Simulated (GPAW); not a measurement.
# XANES of MgSe at the Se K edge

MgSe (space group Fm3̄m, No. 225); a = 5.451 Å. The nearest neighbours of the Se atom in question are six Mg at 2.73 Å. GPAW gave the spectrum, with PBE and dipole transitions into the empty bands. One of the 12 atoms of the repeated cell carries a full core hole. Each line is drawn as a Gaussian of 2.33 eV full width that widens to 3.5 eV at 25 eV.

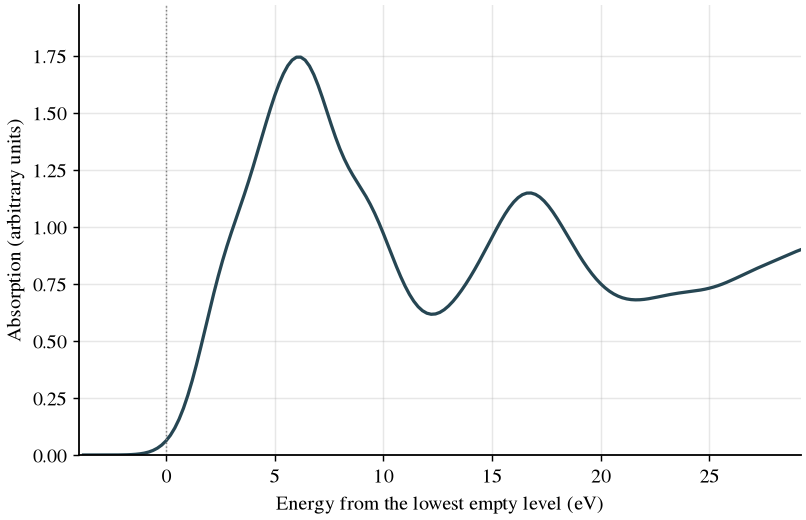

**Where does the second highest maximum lie, and how high is it beside the highest?** At 16.7 eV, with 66 % of the height.

**How many maxima does the curve show between 0 and 29 eV?** Two: at 6.1 and 16.7 eV.

**At what energy does the absorption peak in the range shown?** 6.1 eV above the lowest empty level.

Only 6.7 Å part a hole from its images, so a larger cell could change the shape somewhat.

Values given without a source come from calculations.

What the underlying runs cost (GPAW, PBE, MgSe, cutoff 430 eV), all on 4 MPI ranks of Arm Neoverse V1, shared host:

| run | atoms | k-mesh | spectrum's k-mesh | empty bands | core hole | wall time |
| --- | --- | --- | --- | --- | --- | --- |
| SCF | 2 | 8×8×8 | – | – | – | 5.7 s |
| core-level spectrum | 12 | 3×3×3 | 4×3×4 | 147 | FCH | 2.6 min |
